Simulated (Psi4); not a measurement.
**CH3I (methyl iodide): r2SCAN/def2-SVPD (core potential)**

What is the vertical singlet–triplet gap of CH3I (methyl iodide) at r2SCAN/def2-SVPD (core potential)? 

Program for the calculation: Psi4 1.11.

3 further runs of the same task are left out: 3 that didn't finish.

**What was measured.**

NIST CCCBDB quotes, for the gas: dipole moment 1.62 D.

The runs below are set against these values where they give the same quantity.

### 1 The structure to begin with

CH3I: 5 atoms, total charge 0, spin state singlet. SMILES: `CI`. The coordinates come from a PBE0-D4/def2-TZVP relaxation.

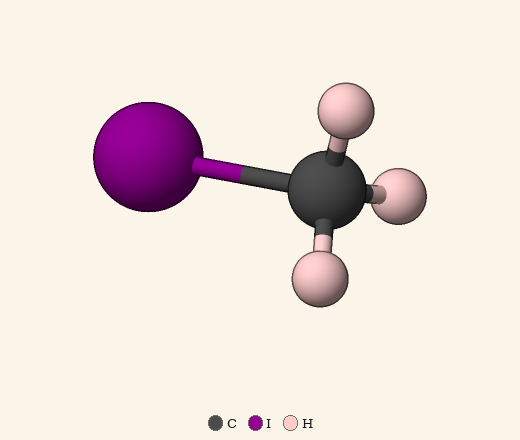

The structure, seen from a chosen angle (carbon dark grey, iodine purple, hydrogen pink).

### 2 The energy at r2SCAN/def2-SVPD (core potential)

job.dat

```
memory 1600 MB

molecule geom {
  0 1
  C     -0.044100    -0.162730     0.153180
  I      0.368060     1.358130    -1.278460
  H      0.760650    -0.889590     0.103440
  H     -0.088230     0.307420     1.130650
  H     -0.996380    -0.613220    -0.108810
  symmetry c1
}

set basis def2-SVPD
set puream true
set e_convergence 1e-09
set d_convergence 1e-08
set scf_type pk
set dft_radial_points 99
set dft_spherical_points 590

energy_value, wavefunction = energy('r2scan', return_wfn=True)
oeprop(wavefunction, 'MAYER_INDICES', 'MULLIKEN_CHARGES', 'LOWDIN_CHARGES', title='R2SCAN')
print_variables()
```

Command:

```console
$ psi4 job.dat job.out -n 1
```

job.out:

```text
[...]
    !!!  WARNING: ECP capability is in beta. Please check occupations closely.  !!!
[...]
  Running in c1 symmetry.
[...]
  Nuclear repulsion =   61.822912910671484
[...]
  Multiplicity = 1
[...]
  Nalpha       = 17
  Nbeta        = 17
[...]
    Number of basis functions: 79
[...]
   @RKS iter   1:  -337.19568066638135   -1.82864e+00   1.13272e-02 DIIS/ADIIS
[...]
   @RKS iter  11:  -337.66621717695796   -1.22782e-11   2.09352e-09 DIIS
[...]
    Orbital Energies [Eh]
    ---------------------
    Doubly Occupied:
       1A    -10.099107     2A     -6.781357     3A     -4.805171
       4A     -4.789452     5A     -4.789452     6A     -1.855646
       7A     -1.850878     8A     -1.850878     9A     -1.838176
      10A     -1.838175    11A     -0.722239    12A     -0.609625
      13A     -0.411981    14A     -0.411978    15A     -0.343303
      16A     -0.236361    17A     -0.236361
[...]
  @RKS Final Energy:  -337.66621717695796
   => Energetics <=
    Nuclear Repulsion Energy =             61.8229129106714836
    One-Electron Energy =                -693.8070181474580522
    Two-Electron Energy =                 323.1457277709274649
    DFT Exchange-Correlation Energy =     -28.8278397110988394
    Empirical Dispersion Energy =           0.0000000000000000
    VV10 Nonlocal Energy =                  0.0000000000000000
    Total Energy =                       -337.6662171769579572
[...]
 Multipole Moments:
 ------------------------------------------------------------------------------------
     Multipole            Electronic (a.u.)      Nuclear  (a.u.)        Total (a.u.)
 ------------------------------------------------------------------------------------
 L = 1.  Multiply by 2.5417464519 to convert [e a0] to [Debye]
 Dipole X            :          4.3496701           -4.4814188           -0.1317487
 Dipole Y            :         16.0501480          -16.5362928           -0.4861447
 Dipole Z            :        -15.1086174           15.5662439            0.4576265
 Magnitude           :                                                    0.6805266
[...]
  Mulliken Charges: (a.u.)
   Center  Symbol    Alpha    Beta     Spin     Total
       1     C     3.12677  3.12677  0.00000 -0.25353
       2     I    12.49630 12.49630  0.00000  0.00739
       3     H     0.45897  0.45897  0.00000  0.08206
       4     H     0.45898  0.45898  0.00000  0.08204
       5     H     0.45898  0.45898  0.00000  0.08204
   Total alpha = 17.00000, Total beta = 17.00000, Total charge =  0.00000
  Lowdin Charges: (a.u.)
   Center  Symbol    Alpha    Beta     Spin     Total
       1     C     3.13263  3.13263  0.00000 -0.26526
[...]
```

Wall time 22 s (1 thread of Intel Xeon Platinum 8488C (Sapphire Rapids), shared host); peak memory 1.1 GiB.

### 3 The triplet: energy and gradient at U-r2SCAN/def2-SVPD (core potential)

ch3i_ase.py

```python
import numpy as np
from ase.calculators.psi4 import Psi4
from ase import Atoms

mol = Atoms(['C', 'I', 'H', 'H', 'H'], positions=[
    [-0.044100, -0.162730, 0.153180],
    [0.368060, 1.358130, -1.278460],
    [0.760650, -0.889590, 0.103440],
    [-0.088230, 0.307420, 1.130650],
    [-0.996380, -0.613220, -0.108810],
])
calc = Psi4(atoms=mol, method='r2scan', basis='def2-SVPD', memory='1600MB', num_threads=1, charge=0, multiplicity=3, label='psi4-calc', reference='uks')
calc.psi4.set_options({'puream': True, 'e_convergence': 1e-09, 'd_convergence': 1e-06, 'scf_type': 'pk', 'dft_radial_points': 99, 'dft_spherical_points': 590, 'maxiter': 150, 'level_shift': 0.3, 'level_shift_cutoff': 1e-09})
mol.calc = calc

forces = mol.get_forces()
print(f'energy: {mol.get_potential_energy():.6f} eV')
print('forces / eV A^-1')
print(np.round(forces, 5))
```

Command:

```console
$ python ch3i_ase.py
```

psi4-calc.dat (excerpt; [...] marks lines left out):

```text
[...]
    !!!  WARNING: ECP capability is in beta. Please check occupations closely.  !!!
[...]
  Running in c1 symmetry.
[...]
  Nuclear repulsion =   61.822912910671484
[...]
  Multiplicity = 3
[...]
  Nalpha       = 18
  Nbeta        = 16
[...]
    Number of basis functions: 79
[...]
   @UKS iter   1:  -336.95073375003130   -1.58370e+00   1.18383e-02 DIIS/ADIIS/SHIFT
[...]
   @UKS iter  26:  -337.50222452566101   -6.59895e-10   1.61986e-07 DIIS/SHIFT
[...]
   @S^2 Observed:                2.006777296E+00
[...]
  @UKS Final Energy:  -337.50222452566101
   => Energetics <=
    Nuclear Repulsion Energy =             61.8229129106714836
    One-Electron Energy =                -692.7906263430458011
    Two-Electron Energy =                 322.3022613739910867
    DFT Exchange-Correlation Energy =     -28.8367724672777541
    Empirical Dispersion Energy =           0.0000000000000000
    VV10 Nonlocal Energy =                  0.0000000000000000
    Total Energy =                       -337.5022245256610063
[...]
 Multipole Moments:
 ------------------------------------------------------------------------------------
     Multipole            Electronic (a.u.)      Nuclear  (a.u.)        Total (a.u.)
 ------------------------------------------------------------------------------------
 L = 1.  Multiply by 2.5417464519 to convert [e a0] to [Debye]
 Dipole X            :          4.4055733           -4.4814188           -0.0758455
 Dipole Y            :         16.2811485          -16.5362928           -0.2551443
 Dipole Z            :        -15.3122842           15.5662439            0.2539597
 Magnitude           :                                                    0.3678950
[...]
  -Total Gradient:
     Atom            X                  Y                   Z
    ------   -----------------  -----------------  -----------------
       1        0.009679672378     0.060655852917    -0.042899304404
       2       -0.017203835210    -0.067003837134     0.061088229368
       3       -0.006255755688     0.006947375058    -0.003771831968
       4        0.002582254565    -0.004162930652    -0.012742505718
       5        0.011258285033     0.003808878448    -0.001898374908
[...]
```

On the terminal:

```text
energy: -9183.903316 eV
forces / eV A^-1
[[-0.49775 -3.11905  2.20597]
 [ 0.88466  3.44548 -3.14128]
 [ 0.32168 -0.35725  0.19396]
 [-0.13278  0.21407  0.65525]
 [-0.57892 -0.19586  0.09762]]
```

Wall time 67 s (1 thread of Intel Xeon Platinum 8488C (Sapphire Rapids), shared host); peak memory 1.1 GiB.

### 4 Outcome

Level: r2SCAN/def2-SVPD (core potential).

| quantity | value |
| --- | --- |
| singlet: total energy | -337.66622 Eh |
| singlet: dipole moment | 1.73 D |
| singlet: HOMO energy | -6.43 eV |
| singlet: LUMO energy | -1.49 eV |
| singlet: HOMO–LUMO gap | 4.95 eV |
| triplet: total energy | -337.50222 Eh |
| triplet: dipole moment | 0.94 D |
| triplet: HOMO energy (highest over α and β) | -2.46 eV |
| triplet: ⟨S²⟩ | 2.007 |
| triplet: largest force on an atom | 4.746 eV/Å |
| vertical energy of the triplet above the singlet | 4.462 eV |

What this shows: At this shape the triplet lies 4.46 eV (431 kJ/mol) above the singlet. Mulliken charges (singlet) run from -0.25 on C1 to +0.08 on H3; in a basis this large or diffuse they mean little. At r2SCAN/def2-SVPD: Experiment gives 1.62 D for the dipole moment (NIST CCCBDB), so the computed value is 0.11 D (7 %) too high.
